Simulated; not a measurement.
# C2H12BNSi2: a spread of methods and bases

How do the results and run time of C2H12BNSi2 respond when the settings are drawn wide?

The runs use an electronic-structure code, Gaussian basis; the settings change from run to run.

1 further run of the same task is left out (it didn't finish). Runs told in other sessions of the task aren't counted.

### 1 The molecule

An earlier PBE0-D4 in a triple-zeta def2 set relaxation fixed the geometry.

18 atoms, charge 0, spin multiplicity 1.

Atoms are counted from 1 here; the program's logs count them from 0.

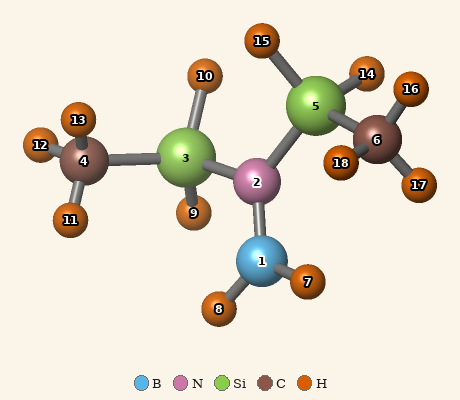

The structure; boron blue, nitrogen pink, silicon green, carbon brown, hydrogen orange; atoms are numbered from 1 in the order of the file.

### 2 B2GP-PLYP/def2-TZVP

This run has atoms shaken by 0.15 Å.

in.yaml reads:

```yaml
crystal:
  periodic: [false, false, false]
  atoms:
    - {symbol: B, position_ang: [-0.150708, -1.748545, -0.122719]}
    - {symbol: N, position_ang: [-0.013567, -0.399506, 0.535865]}
    - {symbol: Si, position_ang: [2.017374, -0.073539, -0.539197]}
    - {symbol: C, position_ang: [1.734613, 0.599533, -2.351448]}
    - {symbol: Si, position_ang: [-0.572864, 0.660730, 1.074017]}
    - {symbol: C, position_ang: [-2.550468, -0.155363, 1.774079]}
    - {symbol: H, position_ang: [-1.405801, -2.102364, 0.370843]}
    - {symbol: H, position_ang: [0.213551, -2.629850, -0.987348]}
    - {symbol: H, position_ang: [2.563245, -0.549328, -0.181451]}
    - {symbol: H, position_ang: [2.174440, 1.219544, 0.115469]}
    - {symbol: H, position_ang: [1.284100, -0.435698, -2.949908]}
    - {symbol: H, position_ang: [2.419742, 1.005007, -2.869931]}
    - {symbol: H, position_ang: [1.076769, 1.391148, -2.490012]}
    - {symbol: H, position_ang: [0.145212, 1.101084, 2.211803]}
    - {symbol: H, position_ang: [-0.971413, 2.253199, 0.414442]}
    - {symbol: H, position_ang: [-2.846579, 0.686948, 2.449062]}
    - {symbol: H, position_ang: [-2.230916, -0.828441, 2.231182]}
    - {symbol: H, position_ang: [-3.160298, 0.090542, 0.774735]}
basis:
  gaussian: {orbitals: def2-TZVP}
hamiltonian: {xc: {name: B2GP-PLYP}}
output: {forces: true}
```

Launch:

```
$ dft run in.yaml --threads 4 --pin off --events-out ev --progress --plain --max-ram 11315MiB
```

Log, cut to the lines that bear on the results:

```text
Functional definition: B2GP-PLYP
  name "B2GP-PLYP"
  cite "Karton, Tarnopolsky, Lamère, Schatz & Martin, J. Phys. Chem. A 112, 12868 (2008) doi:10.1021/jp801805p"
  cite "Becke, Phys. Rev. A 38, 3098 (1988) doi:10.1103/PhysRevA.38.3098"
  cite "Lee, Yang & Parr, Phys. Rev. B 37, 785 (1988) doi:10.1103/PhysRevB.37.785"
[...]
1823 factors; integrals over basis functions are off by at most 1.3e-3 eV
[...]
mean field -20144.85134363 eV, -740.3096322076 hartree, gradient 3.9e-6 eV, S^2 0.000000; 0 other end points of the search recorded, 0 dependent functions left out
14 core orbitals not correlated: weight in the atoms' cores, before any rotation towards them, 0.999 or more for the frozen orbitals, at most 0.000 for the correlated occupied ones
reference -20144.85151626 eV, -740.3096385517 hartree; 18, 18 occupied and 238, 238 virtual orbitals, 1823 factors
second order -28.83408516 eV of doubles, -0.00000000 eV of singles
[...]
Total energy: -20155.23178692 eV, -740.6911064624 hartree
Atom 0 at    -0.150708    -1.748545    -0.122719 Å, force    -5.031856     0.593142     2.335624 eV/Å
Atom 1 at    -0.013567    -0.399506     0.535865 Å, force    17.626469   -28.082557   -18.305086 eV/Å
Atom 2 at     2.017374    -0.073539    -0.539197 Å, force   -49.475318    44.918828   -29.860018 eV/Å
Atom 3 at     1.734613     0.599533    -2.351448 Å, force    -5.222174    -8.179770     2.517241 eV/Å
Atom 4 at    -0.572864     0.660730     1.074017 Å, force   -16.902689    26.086155    13.346617 eV/Å
Atom 5 at    -2.550468    -0.155363     1.774079 Å, force    -3.461981    15.606395    -9.035608 eV/Å
Atom 6 at    -1.405801    -2.102364     0.370843 Å, force     2.542750    -0.125591    -1.194645 eV/Å
Atom 7 at     0.213551    -2.629850    -0.987348 Å, force     0.718423     1.931519     1.145036 eV/Å
Atom 8 at     2.563245    -0.549328    -0.181451 Å, force    47.129326   -42.722970    29.885705 eV/Å
Atom 9 at     2.174440     1.219544     0.115469 Å, force     0.269168     0.323197     0.456927 eV/Å
Atom 10 at     1.284100    -0.435698    -2.949908 Å, force     1.242380     3.275604     1.178284 eV/Å
Atom 11 at     2.419742     1.005007    -2.869931 Å, force     6.405123     1.793476    -3.452082 eV/Å
Atom 12 at     1.076769     1.391148    -2.490012 Å, force    -2.401577     0.954389     0.901769 eV/Å
Atom 13 at     0.145212     1.101084     2.211803 Å, force     0.677661     0.668875     1.310975 eV/Å
Atom 14 at    -0.971413     2.253199     0.414442 Å, force     0.671550    -2.493568     0.334798 eV/Å
Atom 15 at    -2.846579     0.686948     2.449062 Å, force     0.142966    -0.771265    -0.345686 eV/Å
Atom 16 at    -2.230916    -0.828441     2.231182 Å, force     3.859931   -11.748090     6.315295 eV/Å
Atom 17 at    -3.160298     0.090542     0.774735 Å, force     1.209850    -2.027769     2.464854 eV/Å
Dipole moment:     1.083822    -0.294551    -0.802763 e Å
```

Run time: 24 s. Hardware: 4 threads of Arm Neoverse V1, shared host; peak memory 0.97 GiB.

Largest force 73.192 eV/Å, dipole 6.63 D.

### 3 B3LYP5/def2-TZVPD

Options: unrestricted orbitals, atoms shaken by 0.15 Å, high accuracy.

in.yaml reads:

```yaml
crystal:
  periodic: [false, false, false]
  atoms:
    - {symbol: B, position_ang: [-0.004738, -1.473448, -0.017718]}
    - {symbol: N, position_ang: [0.104717, -0.515939, 0.267533]}
    - {symbol: Si, position_ang: [1.740035, 0.233743, -0.404180]}
    - {symbol: C, position_ang: [1.537296, 0.650352, -2.347848]}
    - {symbol: Si, position_ang: [-0.633844, 0.965180, 1.098161]}
    - {symbol: C, position_ang: [-2.610848, 0.117219, 1.648474]}
    - {symbol: H, position_ang: [-1.198546, -1.879921, 0.089042]}
    - {symbol: H, position_ang: [0.459379, -2.448431, -0.716339]}
    - {symbol: H, position_ang: [2.599276, -1.115868, -0.139926]}
    - {symbol: H, position_ang: [2.199724, 1.309172, 0.157635]}
    - {symbol: H, position_ang: [1.254756, -0.295173, -2.936946]}
    - {symbol: H, position_ang: [2.607172, 0.931487, -2.653523]}
    - {symbol: H, position_ang: [0.641852, 1.158173, -2.407720]}
    - {symbol: H, position_ang: [0.194429, 1.026454, 2.379039]}
    - {symbol: H, position_ang: [-0.865918, 1.817304, 0.441932]}
    - {symbol: H, position_ang: [-2.881458, 0.876860, 2.159850]}
    - {symbol: H, position_ang: [-2.274956, -0.734935, 2.378522]}
    - {symbol: H, position_ang: [-3.008328, -0.133544, 0.804998]}
basis:
  gaussian: {orbitals: def2-TZVPD}
magnetization: {spin_polarized: true, initial_magnetization: 0}
hamiltonian: {xc: {name: B3LYP5}}
accuracy: high
```

Same command.

Log, cut to the lines that bear on the results:

```text
Functional definition: B3LYP5
  name "B3LYP5"
  cite "Stephens, Devlin, Chabalowski & Frisch, J. Phys. Chem. 98, 11623 (1994) doi:10.1021/j100096a001"
  cite "Becke, Phys. Rev. A 38, 3098 (1988) doi:10.1103/PhysRevA.38.3098"
  cite "Lee, Yang & Parr, Phys. Rev. B 37, 785 (1988) doi:10.1103/PhysRevB.37.785"
  cite "Vosko, Wilk & Nusair, Can. J. Phys. 58, 1200 (1980) doi:10.1139/p80-159"
[...]
5818 factors; integrals over basis functions are off by at most 7.5e-9 eV
[...]
mean field -20177.53619268 eV, -741.5107782556 hartree, gradient 1.7e-8 eV, S^2 0.000000; 0 other end points of the search recorded, 0 dependent functions left out
reference -20177.53625269 eV, -741.5107804610 hartree; 32, 32 occupied and 310, 310 virtual orbitals, 5818 factors
Total energy: -20177.53625269 eV, -741.5107804610 hartree
```

It took 60 s on 4 threads of Arm Neoverse V1, shared host; peak memory 4.8 GiB.

⟨S²⟩ 0.000.

### 4 PBE/ANO-RCC-VTZP

Options: D3(BJ) dispersion.

in.yaml reads:

```yaml
crystal:
  periodic: [false, false, false]
  atoms:
    - {symbol: B, position_ang: [-0.257181, -1.674680, -0.136826]}
    - {symbol: N, position_ang: [0.203704, -0.392022, 0.203491]}
    - {symbol: Si, position_ang: [1.724127, 0.135907, -0.509767]}
    - {symbol: C, position_ang: [1.522375, 0.520880, -2.319153]}
    - {symbol: Si, position_ang: [-0.655813, 0.712005, 1.265004]}
    - {symbol: C, position_ang: [-2.340077, 0.081464, 1.734378]}
    - {symbol: H, position_ang: [-1.295258, -2.095918, 0.289445]}
    - {symbol: H, position_ang: [0.404551, -2.359213, -0.872948]}
    - {symbol: H, position_ang: [2.750651, -0.917700, -0.306359]}
    - {symbol: H, position_ang: [2.137438, 1.358957, 0.234022]}
    - {symbol: H, position_ang: [1.200196, -0.367910, -2.866745]}
    - {symbol: H, position_ang: [2.467465, 0.862778, -2.748974]}
    - {symbol: H, position_ang: [0.776095, 1.305095, -2.466568]}
    - {symbol: H, position_ang: [0.169420, 0.941338, 2.482389]}
    - {symbol: H, position_ang: [-0.770308, 2.017677, 0.555866]}
    - {symbol: H, position_ang: [-2.834104, 0.825337, 2.365569]}
    - {symbol: H, position_ang: [-2.277157, -0.853273, 2.294427]}
    - {symbol: H, position_ang: [-2.963627, -0.089119, 0.854552]}
basis:
  gaussian: {orbitals: ANO-RCC-VTZP}
hamiltonian: {xc: {name: PBE}, dispersion: d3bj}
output: {forces: true}
```

Launched as before.

Log, cut to the lines that bear on the results:

```text
Functional definition: PBE
  name "PBE"
  cite "Perdew, Burke & Ernzerhof, Phys. Rev. Lett. 77, 3865 (1996) doi:10.1103/PhysRevLett.77.3865"
  parent pbe
[...]
2321 factors; their error is unknown
[...]
mean field -20216.48590522 eV, -742.9421537905 hartree, gradient 2.2e-5 eV, S^2 0.000000; 0 other end points of the search recorded, 0 dependent functions left out
[...]
reference -20216.48598141 eV, -742.9421565903 hartree; 32, 32 occupied and 324, 324 virtual orbitals, 2321 factors
Total energy: -20216.94432842 eV, -742.9590005325 hartree
Relativity: scalar
Atom 0 at    -0.257181    -1.674680    -0.136826 Å, force    -0.068529    -0.185871    -0.045657 eV/Å
Atom 1 at     0.203704    -0.392022     0.203491 Å, force    -0.066041    -0.162024    -0.023093 eV/Å
Atom 2 at     1.724127     0.135907    -0.509767 Å, force     0.292341     0.081755    -0.075033 eV/Å
[...]
Atom 8 at     2.750651    -0.917700    -0.306359 Å, force     0.100874    -0.109166     0.027147 eV/Å
Atom 9 at     2.137438     1.358957     0.234022 Å, force     0.041926     0.125116     0.078662 eV/Å
Atom 10 at     1.200196    -0.367910    -2.866745 Å, force    -0.056982    -0.155354    -0.092212 eV/Å
Atom 11 at     2.467465     0.862778    -2.748974 Å, force     0.162972     0.060465    -0.074757 eV/Å
Atom 12 at     0.776095     1.305095    -2.466568 Å, force    -0.129103     0.137283    -0.029650 eV/Å
Atom 13 at     0.169420     0.941338     2.482389 Å, force     0.093457     0.023431     0.118242 eV/Å
Atom 14 at    -0.770308     2.017677     0.555866 Å, force    -0.002930     0.129837    -0.075086 eV/Å
Atom 15 at    -2.834104     0.825337     2.365569 Å, force    -0.086068     0.128775     0.109583 eV/Å
Atom 16 at    -2.277157    -0.853273     2.294427 Å, force     0.008777    -0.164722     0.092630 eV/Å
Atom 17 at    -2.963627    -0.089119     0.854552 Å, force    -0.108827    -0.034435    -0.151283 eV/Å
Dipole moment:    -0.097680     0.159380    -0.066411 e Å
```

It took 16 s on 4 threads of Arm Neoverse V1, shared host; peak memory 1.1 GiB.

Largest force 0.313 eV/Å, dipole 0.95 D.

### 5 wB97/aug-cc-pVTZ

Set apart from the defaults: charge +1, multiplicity 2, atoms shaken by 0.08 Å, a grid of angular degree 47.

in.yaml reads:

```yaml
crystal:
  periodic: [false, false, false]
  atoms:
    - {symbol: B, position_ang: [-0.109494, -1.663374, -0.105556]}
    - {symbol: N, position_ang: [0.264845, -0.383718, 0.297574]}
    - {symbol: Si, position_ang: [1.726985, 0.173118, -0.436636]}
    - {symbol: C, position_ang: [1.641720, 0.491625, -2.401906]}
    - {symbol: Si, position_ang: [-0.544789, 0.656100, 1.327157]}
    - {symbol: C, position_ang: [-2.451102, 0.222346, 1.721482]}
    - {symbol: H, position_ang: [-1.160416, -2.102918, 0.144712]}
    - {symbol: H, position_ang: [0.382758, -2.339835, -0.825360]}
    - {symbol: H, position_ang: [2.714640, -0.894510, -0.281405]}
    - {symbol: H, position_ang: [2.076105, 1.352197, 0.318163]}
    - {symbol: H, position_ang: [1.179720, -0.436669, -2.873253]}
    - {symbol: H, position_ang: [2.441233, 0.955844, -2.786886]}
    - {symbol: H, position_ang: [0.723530, 1.299800, -2.487814]}
    - {symbol: H, position_ang: [0.137619, 0.831117, 2.263633]}
    - {symbol: H, position_ang: [-0.929984, 1.950098, 0.522317]}
    - {symbol: H, position_ang: [-2.766084, 0.799291, 2.410408]}
    - {symbol: H, position_ang: [-2.395349, -0.924006, 2.401321]}
    - {symbol: H, position_ang: [-2.915447, -0.158988, 0.746252]}
basis:
  gaussian: {orbitals: aug-cc-pVTZ, final_grid: {core_spheres: 20, valence_spheres: 16, degree: 47}}
total_charge: 1
magnetization: {spin_polarized: true, initial_magnetization: 1}
hamiltonian: {xc: {name: wB97}}
output: {forces: true}
```

Same command.

Log, cut to the lines that bear on the results:

```text
Functional definition: wB97
  name "wB97"
  cite "Chai & Head-Gordon, J. Chem. Phys. 128, 084106 (2008) doi:10.1063/1.2834918"
  cite "Becke, J. Chem. Phys. 107, 8554 (1997) doi:10.1063/1.475007"
[...]
  # The coefficients of nought are those of the uniform gas.
[...]
      + integral(e_c_pw_opposite_spin*poly(b97_u_opposite, 1, cos1, cos2, cos3, cos4))
2270 factors; their error is unknown
1310 factors; integrals over basis functions are off by at most 2.5e-5 eV
[...]
mean field -20180.12583900 eV, -741.6059460028 hartree, gradient 1.9e-5 eV, S^2 0.761485; 4 other end points of the search recorded, 0 dependent functions left out
[...]
reference -20180.12581959 eV, -741.6059452894 hartree; 32, 31 occupied and 528, 529 virtual orbitals, 2270 factors
Total energy: -20180.12581959 eV, -741.6059452894 hartree
[...]
Atom 8 at     2.714640    -0.894510    -0.281405 Å, force     0.230227    -0.166671     0.388194 eV/Å
Atom 9 at     2.076105     1.352197     0.318163 Å, force     0.142573     0.894518     0.438309 eV/Å
Atom 10 at     1.179720    -0.436669    -2.873253 Å, force     1.268448     1.146396     0.257406 eV/Å
Atom 11 at     2.441233     0.955844    -2.786886 Å, force     3.243488     1.151770    -1.644520 eV/Å
Atom 12 at     0.723530     1.299800    -2.487814 Å, force     2.204437    -1.807099     0.051525 eV/Å
Atom 13 at     0.137619     0.831117     2.263633 Å, force     6.306557     2.168595     9.571033 eV/Å
Atom 14 at    -0.929984     1.950098     0.522317 Å, force    -0.526048    -0.441616     0.439071 eV/Å
Atom 15 at    -2.766084     0.799291     2.410408 Å, force    -3.025543     5.130343     4.078406 eV/Å
Atom 16 at    -2.395349    -0.924006     2.401321 Å, force     1.001743     3.171613    -2.034474 eV/Å
Atom 17 at    -2.915447    -0.158988     0.746252 Å, force     0.224080     1.592776     1.368655 eV/Å
Dipole moment:    -1.093335     0.333540     0.827045 e Å
```

Wall time 8 min (4 threads of Arm Neoverse V1, shared host); peak memory 4.4 GiB.

Largest force 11.665 eV/Å, ⟨S²⟩ 0.761.

### 6 revPBE/aug-cc-pVDZ

This run has charge -1, multiplicity 2, a point charge of 1.00 e beside it, high accuracy.

in.yaml reads:

```yaml
crystal:
  periodic: [false, false, false]
  atoms:
    - {symbol: B, position_ang: [-0.257181, -1.674680, -0.136826]}
    - {symbol: N, position_ang: [0.203704, -0.392022, 0.203491]}
    - {symbol: Si, position_ang: [1.724127, 0.135907, -0.509767]}
    - {symbol: C, position_ang: [1.522375, 0.520880, -2.319153]}
    - {symbol: Si, position_ang: [-0.655813, 0.712005, 1.265004]}
    - {symbol: C, position_ang: [-2.340077, 0.081464, 1.734378]}
    - {symbol: H, position_ang: [-1.295258, -2.095918, 0.289445]}
    - {symbol: H, position_ang: [0.404551, -2.359213, -0.872948]}
    - {symbol: H, position_ang: [2.750651, -0.917700, -0.306359]}
    - {symbol: H, position_ang: [2.137438, 1.358957, 0.234022]}
    - {symbol: H, position_ang: [1.200196, -0.367910, -2.866745]}
    - {symbol: H, position_ang: [2.467465, 0.862778, -2.748974]}
    - {symbol: H, position_ang: [0.776095, 1.305095, -2.466568]}
    - {symbol: H, position_ang: [0.169420, 0.941338, 2.482389]}
    - {symbol: H, position_ang: [-0.770308, 2.017677, 0.555866]}
    - {symbol: H, position_ang: [-2.834104, 0.825337, 2.365569]}
    - {symbol: H, position_ang: [-2.277157, -0.853273, 2.294427]}
    - {symbol: H, position_ang: [-2.963627, -0.089119, 0.854552]}
basis:
  gaussian: {orbitals: aug-cc-pVDZ, point_charges: [{charge: 1.00, position_ang: [6.256, -0.513, -0.212]}]}
total_charge: -1
magnetization: {spin_polarized: true, initial_magnetization: 1}
hamiltonian: {xc: {name: revPBE}}
accuracy: high
```

The command is unchanged.

Log:

```text
Functional definition: revPBE
  name "revPBE"
  cite "Zhang & Yang, Phys. Rev. Lett. 80, 890 (1998) doi:10.1103/PhysRevLett.80.890"
  cite "Perdew, Burke & Ernzerhof, Phys. Rev. Lett. 77, 3865 (1996) doi:10.1103/PhysRevLett.77.3865"
  parameter kappa = 1.245
  parameter beta = 0.06672455060314922
  exchange = pbe_x(kappa = kappa, mu = beta*pi^2/3)
  correlation = pbe_c(beta = beta)
5054 factors; integrals over basis functions are off by at most 3.7e-9 eV
mean field evaluation 1: about -20178.4820 eV, gradient 5.9e1 eV
mean field evaluation 2: about -20150.7590 eV, gradient 9.0e1 eV
mean field evaluation 4: about -20194.2548 eV, gradient 8.6e0 eV
mean field evaluation 8: about -20194.5971 eV, gradient 4.2e-1 eV
mean field evaluation 16: about -20194.5984 eV, gradient 3.2e-4 eV
mean field -20194.59835088 eV, -742.1378010044 hartree, gradient 6.0e-8 eV, S^2 0.750064; 0 other end points of the search recorded, 0 dependent functions left out
reference -20194.59835840 eV, -742.1378012810 hartree; 33, 32 occupied and 221, 222 virtual orbitals, 5054 factors
Total energy: -20194.59835840 eV, -742.1378012810 hartree
```

It took 49 s on 4 threads of Arm Neoverse V1, shared host; peak memory 2.4 GiB.

⟨S²⟩ 0.750.

### 7 B97M-V/cc-pVDZ

Set apart from the defaults: unrestricted orbitals, a point charge of 1.00 e beside it, high accuracy, the search for lower states set to off.

Edit in.yaml of step 6 so:

```diff
@@ -22,6 +22,7 @@
 basis:
-  gaussian: {orbitals: aug-cc-pVDZ, point_charges: [{charge: 1.00, position_ang: [6.256, -0.513, -0.212]}]}
-total_charge: -1
-magnetization: {spin_polarized: true, initial_magnetization: 1}
-hamiltonian: {xc: {name: revPBE}}
+  gaussian: {orbitals: cc-pVDZ, point_charges: [{charge: 1.00, position_ang: [6.263, 0.389, 0.461]}]}
+magnetization: {spin_polarized: true, initial_magnetization: 0}
+hamiltonian: {xc: {name: B97M-V}}
 accuracy: high
+scf: {lower_state_search: off}
+output: {forces: true}
```

Launched as before.

Log, cut to the lines that bear on the results:

```text
Functional definition: B97M-V
  name "B97M-V"
  cite "Mardirossian & Head-Gordon, J. Chem. Phys. 142, 074111 (2015) doi:10.1063/1.4907719"
  cite "Becke, J. Chem. Phys. 107, 8554 (1997) doi:10.1063/1.475007"
  cite "Vydrov & Van Voorhis, J. Chem. Phys. 133, 244103 (2010) doi:10.1063/1.3521275"
  # Of w^i u^j: cxij and so on, Table III.
[...]
  gx(w, u) = cx00 + cx01*u + cx02*u^2 + (cx10 + cx11*u)*w
  gss(w, u) = css00 + css02*u^2 + css10*w + (css32*w^3 + css42*w^4)*u^2
  gos(w, u) = cos00 + cos01*u + cos03*u^3 + cos10*w + cos32*w^3*u^2
[...]
      + integral(e_c_pw_mod_opposite_spin*gos(b97_w_opposite, b97_u_opposite)) + vv10(b, c)
[...]
3794 factors; integrals over basis functions are off by at most 4.0e-9 eV
[...]
mean field -20189.49284890 eV, -741.9501772673 hartree, gradient 2.5e-8 eV, S^2 0.000000; 0 other end points of the search recorded, 0 dependent functions left out
[...]
Atom 10 at     1.200196    -0.367910    -2.866745 Å, force    -0.030725    -0.093960    -0.048384 eV/Å
Atom 11 at     2.467465     0.862778    -2.748974 Å, force     0.085041     0.061373    -0.141772 eV/Å
Atom 12 at     0.776095     1.305095    -2.466568 Å, force    -0.065582     0.077601     0.014717 eV/Å
Atom 13 at     0.169420     0.941338     2.482389 Å, force     0.197566     0.028691     0.143627 eV/Å
Atom 14 at    -0.770308     2.017677     0.555866 Å, force     0.069304     0.160437    -0.119694 eV/Å
Atom 15 at    -2.834104     0.825337     2.365569 Å, force    -0.042312     0.062707     0.050652 eV/Å
Atom 16 at    -2.277157    -0.853273     2.294427 Å, force    -0.003410    -0.101818     0.068326 eV/Å
Atom 17 at    -2.963627    -0.089119     0.854552 Å, force    -0.072915    -0.013738    -0.094441 eV/Å
Dipole moment:    -0.496772     0.121762    -0.112043 e Å
Checks for a lower state left out: stability, starts, cluster_reference, orbital_swaps, neighbouring_geometries, increment
```

Run time: 53 s. Hardware: 4 threads of Arm Neoverse V1, shared host.

Largest force 1.003 eV/Å, dipole 2.51 D, ⟨S²⟩ 0.000.

(Part 1 of 2 ends here.)
